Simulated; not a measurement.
# Run report: H$_{2}$O, single-point calculation

The run: single-point calculation of H$_{2}$O (molecule in a box, 3 atoms in the cell). Method and program: DFT PBE+D3(BJ), scalar-relativistic, plane waves, PAW, no spin polarisation.

The structure derives from an entry of the Crystallography Open Database. It belongs to a series of runs on one base structure; here: the molecular layer at its places in the relaxed adsorbed structure. Figures and captions count atoms from 1; the log counts them from 0 in places.

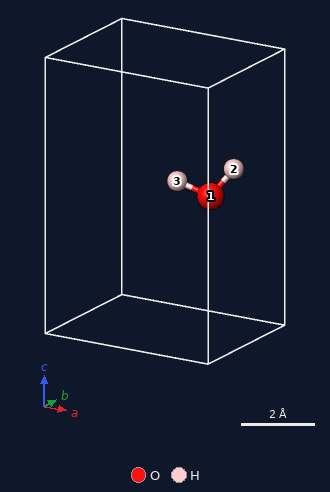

**Figure 1.** The structure as given in the input (ball-and-stick view of the cell of the calculation, with the vacuum cut short, seen slightly off an axis; atoms are numbered from 1 in the order of the input).

Input:
```yaml
crystal:
  lattice:
    - [6.7646985745, 0.0, 0.0]
    - [-3.3823492873, 5.8584008145, 0.0]
    - [0.0, 0.0, 25.5103915714]
  atoms:
    - { symbol: O, position: [0.6289274384, -0.1781073678, 0.6450763008] }
    - { symbol: H, position: [0.7286674584, -0.0876239421, 0.6744464961] }
    - { symbol: H, position: [0.4676297724, -0.2702310682, 0.6602092831] }
basis:
  ecutwfc: 420
kpoints:
  mp_grid: { grid: [3, 3, 1] }
hamiltonian:
  xc: pbe
  dispersion: d3bj
scf:
  occupations: { method: gaussian, width: 0.05 }
output:
  forces: true
  eigenvalues: true
  write_density: true
  volumetric_format: npy
efield:
  axis: 3
  dipole_correction: true
  ramp_width: 0.04
```

Machine: 4 threads of Arm Neoverse V2, 24 GiB of memory available, shared host.

Launched with:
```bash
dft run input.yaml --threads 4 --pin off --max-ram 10240MiB --backend cpu --events-out ev --progress --plain --runs-dir out
```

What the program printed:
```
Engine: dft, aarch64-unknown-linux-gnu
Pseudopotentials: kind: paw
Pseudopotential: O, paw, valence charge 6, recommended cutoff 420 eV (normal), O.paw
Pseudopotential: H, paw, valence charge 1, recommended cutoff 420 eV (normal), H.paw
Functional definition: PBE
  parameter kappa = 0.804
  parameter beta = 0.06672455060314922
  exchange = pbe_x(kappa = kappa, mu = beta*pi^2/3)
  correlation = pbe_c(beta = beta)
Crystal: 3 atoms, lattice volume = 1010.985 Å³
Basis set: ecut = 420 eV, 19729 PW (Γ), exchange–correlation on 96×96×360 points (8 copies of the dense FFT grid, shifted against one another)
Bands: 8, of which v1, the nominal top of the filled ones, is band 4 counted from 1 (3 counted from 0)
Symmetry: 1 space group operations
Space group: P1 (ITA 1), of the structure as read, at distance tolerance 1.0e-4 Å
k-points: 5 of 9 (time reversal used)
Non-local potential: O, projectors of the file, l = 0: 2, l = 1: 2, l = 2: 1
Non-local potential: H, projectors of the file, l = 0: 2, l = 1: 1
PAW form: soft (Blöchl's): semilocal exchange-correlation on the pseudo side does not see the compensation charge
PAW one-centre angular grid: O, 110 points (default); XC on 64 Gauss nodes
PAW one-centre angular grid: H, 110 points (default); XC on 64 Gauss nodes
Initial density: superposition of atomic densities (neutral atoms: chi_scale 0, normalization atom), corrected by the library's trained network
Initial wavefunctions: pseudopotential atomic-orbital guess
Functional: x = pbe(κ = 0.804, μ = 0.2195149727645171), c = pbe(β = 0.06672455060314922)
SCF iter   1: F=—  HF=-599.121633 eV  |F-HF|=—  |Δ(HF+E_count)|=         —  Δρ=4.05e-4  dr2=1.25e-3  ethr=1.77e-3  p=0.313 e·Å  D=5.61e-2 V/Å  ΔV_dip=-1.43 eV  dr2_dipole=1.25e-5  V_vac-E_F(+/−)=3.85/5.28 eV  ⟨swp⟩=8.4  Hψ=416  notcnv=0
efield: sawtooth ramp at fractional position 0.1398 (placed from the atoms, in the widest stretch of the axis that holds none; the zero of the levels goes with the place), width 0.0400; the density the first Hamiltonian is built on has a dipole p = 0.313 e·Å; the dipole correction subtracts the counter field D = 5.61e-2 V/Å, which shifts the + side's vacuum level by -1.43 eV against the − side's; the planar-averaged density in the ramp window peaks in size at 5.8e-7 e/Å³
preconditioner: auto → Resta (q_TF=auto, 1.218 Å⁻¹)  ε∞=1.1  [insulator: Δε(μ)=5.421 eV  Ē_g=9.571 eV  σ=0.050 eV  W_gap=1.00  n_scr=38 (ndim 8)  ℏωp=2.9 eV  f_vac=0.914  D(μ)=0.00/eV (n_scr^D=0)  ε∞_Penn≈1.1  vacuum switching on, ρ_ref=6.6e-3 e/Å³]
SCF iter   2: F=—  HF=-599.122543 eV  |F-HF|=—  |Δ(HF+E_count)|=   9.10e-4  Δρ=1.45e-4  dr2=3.70e-4  ethr=1.56e-5  p=0.319 e·Å  D=5.71e-2 V/Å  ΔV_dip=-1.46 eV  dr2_dipole=1.15e-5  V_vac-E_F(+/−)=3.79/5.25 eV  ⟨swp⟩=2.8  Hψ=116  notcnv=0
SCF iter   3: F=—  HF=-599.123119 eV  |F-HF|=—  |Δ(HF+E_count)|=   5.76e-4  Δρ=1.96e-4  dr2=3.02e-4  ethr=4.62e-6  p=0.328 e·Å  D=5.87e-2 V/Å  ΔV_dip=-1.50 eV  dr2_dipole=3.51e-8  V_vac-E_F(+/−)=3.71/5.21 eV  ⟨swp⟩=2.0  Hψ=80  notcnv=0
SCF iter   4: F=—  HF=-599.123131 eV  |F-HF|=—  |Δ(HF+E_count)|=   1.19e-5  Δρ=1.87e-5  dr2=2.39e-6  ethr=3.78e-6  p=0.329 e·Å  D=5.88e-2 V/Å  ΔV_dip=-1.50 eV  dr2_dipole=5.08e-8  V_vac-E_F(+/−)=3.71/5.21 eV  ⟨swp⟩=2.0  Hψ=73  notcnv=0
SCF iter   5: F=—  HF=-599.123144 eV  |F-HF|=—  |Δ(HF+E_count)|=   1.24e-5  Δρ=6.26e-6  dr2=2.21e-7  ethr=2.98e-8  p=0.329 e·Å  D=5.89e-2 V/Å  ΔV_dip=-1.50 eV  dr2_dipole=2.64e-10  V_vac-E_F(+/−)=3.71/5.21 eV  ⟨swp⟩=2.0  Hψ=80  notcnv=0
SCF iter   6: F=-599.123145 eV  HF=-599.123145 eV  |F-HF|=4.87e-9  |Δ(HF+E_count)|=   1.87e-6  Δρ=1.21e-6  dr2=6.90e-9  ethr=1.25e-9  p=0.329 e·Å  D=5.90e-2 V/Å  ΔV_dip=-1.50 eV  dr2_dipole=2.43e-12  V_vac-E_F(+/−)=3.71/5.21 eV  ⟨swp⟩=11.6  Hψ=298  notcnv=0
SCF 1 converged in 6 iterations: F = -599.123145 eV  dr2 = 6.90e-9
  greatest PAW one-centre occupation: 0.867 electrons in one spin orbital (limit 2), on the O atom at site 0 (counted from 0), in its partial waves of l = 0
SCF converged after 6 iterations
Free energy (F): -599.123145 eV
Harris-Foulkes:  -599.123145 eV  (|F-HF|=4.87e-9)
Internal energy: -599.123145 eV  (E = F + TS)
E sigma→0 (E₀):  -599.123145 eV
Fermi energy:    -4.320385 eV
Dipole field:    D = 0.058960 V/Å  (p = 0.329410 e·Å, saw-weighted, corrected)
Work function:   Φ+ = 3.7062 eV   Φ− = 5.2103 eV
Levels:          The Fermi level and band energies are counted from a zero that moves with the ramp; work functions are not
--- Per-component energies (eV) ---
  E_band       = -107.252368
  E_kinetic    = 199.989440
  E_local      = -1405.374578  (includes V_loc(G=0)·N_el)
  E_nonlocal   = 51.190811
  E_hartree    = 599.507281
  E_xc         = -90.115234
  E_vxc        = -115.076119  (∫ρ·V_xc dr)
  E_paw        = -159.208337  (= ΣΔE_a)
  E_vpaw       = -37.124593  (= ΣTr[D̂ρ^β])
  E_aug_tail   = 0.000030  (compensation charges beyond the density's cutoff)
  E_efield     = 0.009711  (sawtooth field / dipole correction)
  E_vefield    = 0.129186  (∫n·V_field dr)
  E_ewald      = 204.888577
  E_disp       = -0.010847  (pairwise vdW)
  E_smearing   = -0.000000  (= −TS)
  E_closure    = 0.000000  (closes the sum)
  Σ components = -599.123145   (vs F -599.123145, Δ=0.00e0)
--- Forces (eV/Å), atoms counted from 1 ---
  atom   1  O     -1.21028590    -0.70819269     1.20356199
  atom   2  H     -0.53191476    -0.58500064    -0.54603892
  atom   3  H      1.74222160     1.29322822    -0.65749006
  max |Σ_I F_I| component: 3.49e-5 eV/Å
--- Band table (eV; the first three rows and the last of 5) ---
  k-point 0: bands = ["-24.7716", "-12.7495", "-9.0666", "-7.0336", "-1.6071", "-0.4343", "0.0977", "0.7647"]
  k-point 1: bands = ["-24.7716", "-12.7505", "-9.0662", "-7.0379", "-1.1883", "0.0379", "0.4016", "0.6303"]
  k-point 2: bands = ["-24.7716", "-12.7510", "-9.0665", "-7.0356", "-1.1494", "0.0415", "0.3256", "0.6188"]
  k-point 4: bands = ["-24.7716", "-12.7500", "-9.0667", "-7.0394", "-1.2315", "0.0335", "0.4923", "0.7125"]
```

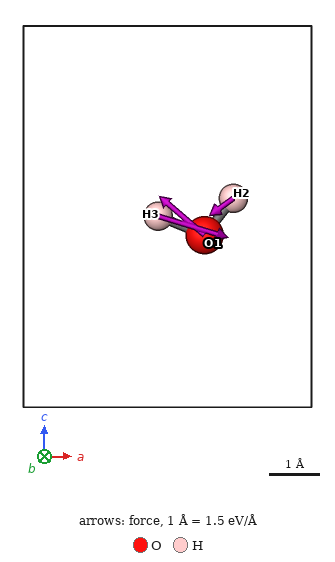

**Figure 2.** Forces on the atoms as pink arrows (ball-and-stick view of the cell of the calculation, with the vacuum cut short, along the b axis; atoms are numbered from 1 in the order of the input). The largest act on H3 (2.27 eV/Å); O1 (1.85 eV/Å); H2 (0.96 eV/Å). The geometry is not a stationary point of this energy.

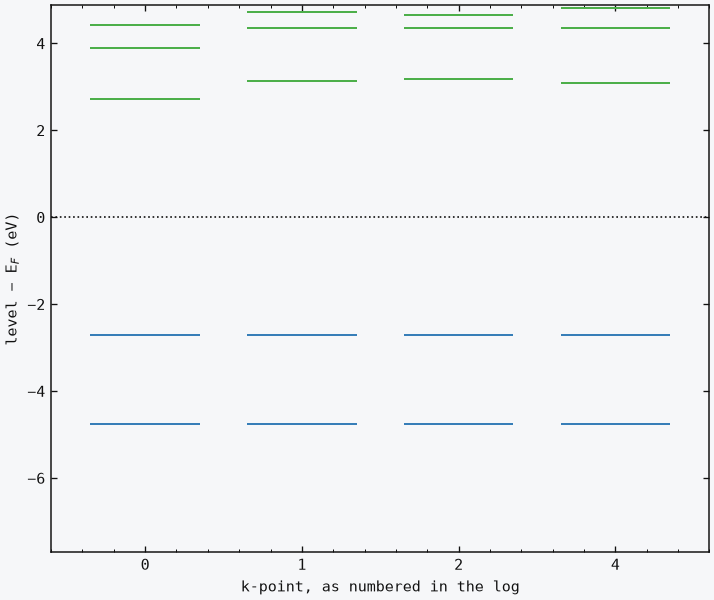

**Figure 3.** Kohn–Sham levels near the Fermi level (dotted) at the few k-points that the log prints; levels within 0.02 eV of each other stand side by side. Among these points the highest filled and lowest empty levels are 5.43 eV apart, which is the gap on the mesh.

Results in brief:

| quantity | value |
| --- | --- |
| outcome | converged |
| electrons treated | 8 |
| free energy | −599.1231 eV |
| Fermi energy | −4.320 eV |
| gap on the k-point mesh | 5.43 eV |
| largest force (length of the vector) | 2.267 eV/Å |
| wall time | 1.6 s (CPU time 5.8 s) |
| peak memory | 0.9 GiB |
